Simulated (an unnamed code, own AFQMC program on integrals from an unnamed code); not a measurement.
# CH₃S (doublet): AFQMC on the coupled-cluster ladder as a free ligand, def2-TZVP

How near does AFQMC come to the top of the ladder for CH₃S (doublet)?

Method: def2-TZVP, frozen cores; program: unnamed code, Gaussian basis, and an in-house AFQMC program on its integrals; all values are calculated.

The runs, in order: PBE (unrestricted); CCSD(T) on UHF; r2SCAN (unrestricted); PBE0 (unrestricted); B3LYP (unrestricted); CCSDT(Q) on UHF; wB97M-V (unrestricted); B2PLYP (unrestricted); Phaseless AFQMC, CISD trial on UHF; Phaseless AFQMC, single-determinant trial on UHF; Free-projection AFQMC, CISD trial on UHF.

## (1) The system

The geometry is a PBE0/def2-SVP stationary point (not a proven minimum).

5 atoms, charge 0, spin multiplicity 2.

Atoms are counted from 1 here; the program's logs count them from 0.

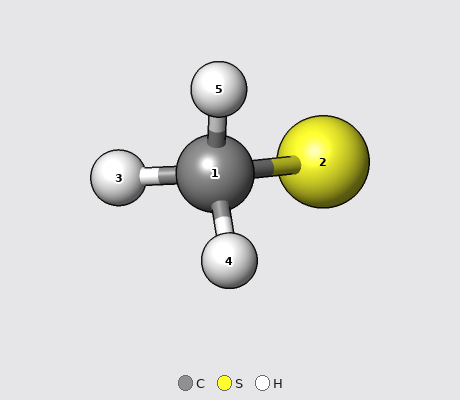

The geometry (carbon grey, sulfur yellow, hydrogen white); atoms are numbered from 1 in the order of the file.

## (2) PBE (unrestricted)

in.yaml reads:

```yaml
crystal:
  periodic: [false, false, false]
  atoms:
    - {symbol: C, position_ang: [-0.201256, 0.798026, -0.521101]}
    - {symbol: S, position_ang: [1.001191, -0.480723, -0.862233]}
    - {symbol: H, position_ang: [0.071831, 1.664417, -1.150061]}
    - {symbol: H, position_ang: [-1.221944, 0.496192, -0.800501]}
    - {symbol: H, position_ang: [-0.171223, 1.129488, 0.527797]}
basis:
  gaussian: {orbitals: def2-TZVP}
magnetization: {spin_polarized: true, initial_magnetization: 1}
hamiltonian: {xc: {name: PBE}}
output: {orbitals: {seedname: orbitals}}
```

The run is started by

```
$ dft run in.yaml --threads 1 --pin off --events-out ev --progress --plain --max-ram 8192MiB --backend cpu
```

The log of the run:

```text
Functional definition: PBE
  name "PBE"
  cite "Perdew, Burke & Ernzerhof, Phys. Rev. Lett. 77, 3865 (1996) doi:10.1103/PhysRevLett.77.3865"
  parent pbe
  parameter kappa = 0.804
  parameter beta = 0.06672455060314922
  exchange = pbe_x(kappa = kappa, mu = beta*pi^2/3)
  correlation = pbe_c(beta = beta)
573 factors; their error is unknown
mean field evaluation 1: about -11907.7698 eV, gradient 3.8e1 eV
mean field evaluation 2: about -11890.5254 eV, gradient 6.2e1 eV
mean field evaluation 4: about -11914.5383 eV, gradient 3.6e0 eV
mean field evaluation 8: about -11914.5981 eV, gradient 4.4e-2 eV
mean field evaluation 16: about -11914.5834 eV, gradient 6.7e-4 eV
mean field evaluation 32: about -11914.5573 eV, gradient 9.8e-2 eV
mean field -11914.58338580 eV, -437.8528634334 hartree, gradient 7.8e-6 eV, S^2 0.753652; 3 other end points of the search recorded, 0 dependent functions left out
reference -11914.58341414 eV, -437.8528644750 hartree; 13, 12 occupied and 73, 74 virtual orbitals, 573 factors
Total energy: -11914.58341414 eV, -437.8528644750 hartree
```

It took 4.6 s on 1 thread, shared host.

From the report: ⟨S²⟩ of the determinant 0.754 (pure doublet: 0.75).

## (3) CCSD(T) on UHF

in.yaml, as its differences from that of step 2:

```diff
@@ -11,3 +11,2 @@
 magnetization: {spin_polarized: true, initial_magnetization: 1}
-hamiltonian: {xc: {name: PBE}}
-output: {orbitals: {seedname: orbitals}}
+correlation: {method: ccsd_t, electrons: outside_noble_gas, hamiltonian_folder: ham}
```

The run is started by

```
$ dft run in.yaml --threads 1 --pin off --events-out ev --progress --plain --max-ram 24576MiB --backend cuda --devices 0, --max-vram 18GiB
```

The log of the run, cut to the lines that bear on the results:

```text
Functional definition: HF
  name "HF"
  cite "Fock, Z. Phys. 61, 126 (1930) doi:10.1007/BF01340294"
  parent pbe
[...]
565 factors; integrals over basis functions are off by at most 9.5e-4 eV
[...]
mean field -11895.33033714 eV, -437.1453269453 hartree, gradient 2.5e-6 eV, S^2 0.764533; 6 other end points of the search recorded, 0 dependent functions left out
determinant -11895.33033714 eV, -437.1453269453 hartree, with singles and doubles -11904.95238546 eV, -437.4989306993 hartree
determinant -11895.27924955 eV, -437.1434495109 hartree, with singles and doubles -11904.89768275 eV, -437.4969204116 hartree
determinant -11895.33033714 eV, -437.1453269453 hartree, with singles and doubles -11904.88609044 eV, -437.4964944022 hartree
determinant -11895.27924955 eV, -437.1434495109 hartree, with singles and doubles -11904.83261861 eV, -437.4945293484 hartree
6 core orbitals not correlated: weight in the atoms' cores, before any rotation towards them, 1.000 or more for the frozen orbitals, at most 0.000 for the correlated occupied ones
reference -11895.33033714 eV, -437.1453269453 hartree; 7, 6 occupied and 73, 74 virtual orbitals, 565 factors
second order -8.56132856 eV of doubles, -0.00000000 eV of singles
cycle   1  -9.55575169 eV  change    1.6e-6 eV  update   2.9e-6
perturbative correction -0.36926947 eV, -0.0135704026 hartree
Total energy: -11905.25535829 eV, -437.5100647453 hartree
```

Wall time 9.5 s (1 × H100 (card shared with other runs) with 1 thread, shared host).

From the report: ⟨S²⟩ of the determinant 0.765 (pure doublet: 0.75); correlation -9.9250 eV; T1 0.012; largest double amplitude 0.03.

This run also writes the integrals to the folder ham.

## (4) r2SCAN (unrestricted)

in.yaml, as its differences from that of step 3:

```diff
@@ -11,2 +11,2 @@
 magnetization: {spin_polarized: true, initial_magnetization: 1}
-correlation: {method: ccsd_t, electrons: outside_noble_gas, hamiltonian_folder: ham}
+hamiltonian: {xc: {name: r2SCAN}}
```

The run is started by

```
$ dft run in.yaml --threads 1 --pin off --events-out ev --progress --plain --max-ram 8192MiB --backend cpu
```

The log of the run:

```text
Functional definition: r2SCAN
  name "r2SCAN"
  cite "Furness, Kaplan, Ning, Perdew & Sun, J. Phys. Chem. Lett. 11, 8208 (2020) doi:10.1021/acs.jpclett.0c02405"
  cite "Furness, Kaplan, Ning, Perdew & Sun, J. Phys. Chem. Lett. 11, 9248 (2020) doi:10.1021/acs.jpclett.0c03077"
  parent r2scan
  parameter k0 = 0.174
  parameter k1 = 0.065
  parameter a1 = 4.9479
  exchange = r2scan_x(k0 = k0, k1 = k1, a1 = a1)
  correlation = r2scan_c
573 factors; their error is unknown
mean field evaluation 1: about -11913.9835 eV, gradient 3.4e1 eV
mean field evaluation 2: about -11905.5532 eV, gradient 4.9e1 eV
mean field evaluation 4: about -11919.3756 eV, gradient 1.9e0 eV
mean field evaluation 8: about -11919.3942 eV, gradient 2.2e-2 eV
mean field evaluation 16: about -11919.3791 eV, gradient 4.4e-4 eV
mean field evaluation 32: about -11919.3791 eV, gradient 1.3e-5 eV
mean field -11919.37912393 eV, -438.0291035589 hartree, gradient 7.8e-6 eV, S^2 0.757443; 3 other end points of the search recorded, 0 dependent functions left out
reference -11919.37913342 eV, -438.0291039078 hartree; 13, 12 occupied and 73, 74 virtual orbitals, 573 factors
Total energy: -11919.37913342 eV, -438.0291039078 hartree
```

Run time: 10 s. Hardware: 1 thread, shared host.

From the report: ⟨S²⟩ of the determinant 0.757 (pure doublet: 0.75).

## (5) PBE0 (unrestricted)

in.yaml, as its differences from that of step 4:

```diff
@@ -11,2 +11,3 @@
 magnetization: {spin_polarized: true, initial_magnetization: 1}
-hamiltonian: {xc: {name: r2SCAN}}
+hamiltonian: {xc: {name: PBE0}}
+output: {orbitals: {seedname: orbitals}}
```

The command is unchanged.

The log of the run:

```text
Functional definition: PBE0
  name "PBE0"
  cite "Adamo & Barone, J. Chem. Phys. 110, 6158 (1999) doi:10.1063/1.478522"
  cite "Perdew, Burke & Ernzerhof, Phys. Rev. Lett. 77, 3865 (1996) doi:10.1103/PhysRevLett.77.3865"
  parent pbe
  parameter a = 0.25
  parameter kappa = 0.804
  parameter beta = 0.06672455060314922
  exchange = (1 - a)*pbe_x(kappa = kappa, mu = beta*pi^2/3) + a*exact_x
  correlation = pbe_c(beta = beta)
583 factors; their error is unknown
mean field evaluation 1: about -11912.0395 eV, gradient 2.8e1 eV
mean field evaluation 2: about -11909.8328 eV, gradient 3.3e1 eV
mean field evaluation 4: about -11915.6733 eV, gradient 8.4e-1 eV
mean field evaluation 8: about -11915.6945 eV, gradient 1.8e-1 eV
mean field evaluation 16: about -11915.6946 eV, gradient 8.9e-5 eV
mean field evaluation 32: about -11915.6698 eV, gradient 1.1e-1 eV
mean field -11915.69463993 eV, -437.8937012694 hartree, gradient 1.5e-6 eV, S^2 0.755322; 2 other end points of the search recorded, 0 dependent functions left out
reference -11915.69466091 eV, -437.8937020404 hartree; 13, 12 occupied and 73, 74 virtual orbitals, 583 factors
Total energy: -11915.69466091 eV, -437.8937020404 hartree
```

Run time: 5.5 s. Hardware: 1 thread, shared host.

From the report: ⟨S²⟩ of the determinant 0.755 (pure doublet: 0.75).

## (6) B3LYP (unrestricted)

in.yaml, as its differences from that of step 5:

```diff
@@ -11,3 +11,2 @@
 magnetization: {spin_polarized: true, initial_magnetization: 1}
-hamiltonian: {xc: {name: PBE0}}
-output: {orbitals: {seedname: orbitals}}
+hamiltonian: {xc: {name: B3LYP}}
```

Launched as before.

The log of the run, cut to the lines that bear on the results:

```text
Functional definition: B3LYP
  name "B3LYP"
  cite "Stephens, Devlin, Chabalowski & Frisch, J. Phys. Chem. 98, 11623 (1994) doi:10.1021/j100096a001"
  cite "Becke, Phys. Rev. A 38, 3098 (1988) doi:10.1103/PhysRevA.38.3098"
  cite "Lee, Yang & Parr, Phys. Rev. B 37, 785 (1988) doi:10.1103/PhysRevB.37.785"
  cite "Vosko, Wilk & Nusair, Can. J. Phys. 58, 1200 (1980) doi:10.1139/p80-159"
[...]
583 factors; their error is unknown
[...]
mean field -11921.47381435 eV, -438.1060820120 hartree, gradient 2.9e-6 eV, S^2 0.754030; 2 other end points of the search recorded, 0 dependent functions left out
reference -11921.47400756 eV, -438.1060891127 hartree; 13, 12 occupied and 73, 74 virtual orbitals, 583 factors
Total energy: -11921.47400756 eV, -438.1060891127 hartree
```

It took 4.8 s on 1 thread, shared host.

From the report: ⟨S²⟩ of the determinant 0.754 (pure doublet: 0.75).

## (7) CCSDT(Q) on UHF

in.yaml, as its differences from that of step 6:

```diff
@@ -11,2 +11,2 @@
 magnetization: {spin_polarized: true, initial_magnetization: 1}
-hamiltonian: {xc: {name: B3LYP}}
+correlation: {method: ccsdt_q, electrons: outside_noble_gas}
```

The run is started by

```
$ dft run in.yaml --threads 1 --pin off --events-out ev --progress --plain --max-ram 24576MiB --backend cuda --devices 0, --max-vram 18GiB
```

The log of the run, cut to the lines that bear on the results:

```text
Functional definition: HF
  name "HF"
  cite "Fock, Z. Phys. 61, 126 (1930) doi:10.1007/BF01340294"
  parent pbe
[...]
1144 factors; integrals over basis functions are off by at most 2.2e-7 eV
[...]
mean field -11895.33034688 eV, -437.1453273032 hartree, gradient 2.9e-6 eV, S^2 0.764533; 6 other end points of the search recorded, 0 dependent functions left out
determinant -11895.33034688 eV, -437.1453273032 hartree, with singles and doubles -11904.95242810 eV, -437.4989322661 hartree
determinant -11895.27925889 eV, -437.1434498544 hartree, with singles and doubles -11904.89772492 eV, -437.4969219614 hartree
determinant -11895.33034688 eV, -437.1453273032 hartree, with singles and doubles -11904.88610184 eV, -437.4964948208 hartree
determinant -11895.27925889 eV, -437.1434498544 hartree, with singles and doubles -11904.83262991 eV, -437.4945297638 hartree
6 core orbitals not correlated: weight in the atoms' cores, before any rotation towards them, 1.000 or more for the frozen orbitals, at most 0.000 for the correlated occupied ones
reference -11895.33034688 eV, -437.1453273032 hartree; 7, 6 occupied and 73, 74 virtual orbitals, 1144 factors
second order -8.56136963 eV of doubles, -0.00000000 eV of singles
cycle   1  -9.23997131 eV  change   -6.8e-1 eV  update   8.1e-2
[...]
cycle  15  -9.95356832 eV  change    1.3e-7 eV  update   8.2e-7
perturbative correction -0.01553907 eV, -0.0005710503 hartree
Total energy: -11905.29945427 eV, -437.5116852424 hartree
```

It took 28 s on 1 × H100 (card shared with other runs) with 1 thread, shared host.

From the report: ⟨S²⟩ of the determinant 0.765 (pure doublet: 0.75); correlation -9.9691 eV; T1 0.013; largest double amplitude 0.03.

## (8) wB97M-V (unrestricted)

in.yaml, as its differences from that of step 7:

```diff
@@ -11,2 +11,3 @@
 magnetization: {spin_polarized: true, initial_magnetization: 1}
-correlation: {method: ccsdt_q, electrons: outside_noble_gas}
+hamiltonian: {xc: {name: wB97M-V}}
+output: {orbitals: {seedname: orbitals}}
```

The run is started by

```
$ dft run in.yaml --threads 1 --pin off --events-out ev --progress --plain --max-ram 8192MiB --backend cpu
```

The log of the run, cut to the lines that bear on the results:

```text
Functional definition: wB97M-V
  name "wB97M-V"
  cite "Mardirossian & Head-Gordon, J. Chem. Phys. 144, 214110 (2016) doi:10.1063/1.4952647"
  cite "Becke, J. Chem. Phys. 107, 8554 (1997) doi:10.1063/1.475007"
  cite "Vydrov & Van Voorhis, J. Chem. Phys. 133, 244103 (2010) doi:10.1063/1.3521275"
  # Of w^i u^j: cxij and so on, Table III.
[...]
  gx(w, u) = 1 - cx + cx01*u + cx10*w
  gss(w, u) = css00 + css04*u^4 + css10*w + css20*w^2 + css43*w^4*u^3
  gos(w, u) = cos00 + cos10*w + (cos20 + cos21*u)*w^2 + (cos60 + cos61*u)*w^6
[...]
      + integral(e_c_pw_mod_opposite_spin*gos(b97_w_opposite, b97_u_opposite)) + vv10(b, c)
576 factors; their error is unknown
146 factors; integrals over basis functions are off by at most 1.2e-5 eV
[...]
mean field -11919.43111692 eV, -438.0310142663 hartree, gradient 7.0e-6 eV, S^2 0.752570; 2 other end points of the search recorded, 0 dependent functions left out
reference -11919.43115051 eV, -438.0310155007 hartree; 13, 12 occupied and 73, 74 virtual orbitals, 576 factors
Total energy: -11919.43115051 eV, -438.0310155007 hartree
```

It took 17 s on 1 thread, shared host.

From the report: ⟨S²⟩ of the determinant 0.753 (pure doublet: 0.75).

(Continued in part 2 of 2.)

Hardware used for the timed runs behind this: one thread (processor not recorded), plus one NVIDIA H100 GPU for 2 of the runs. Some GPUs were shared, and the unnamed code was a development build.
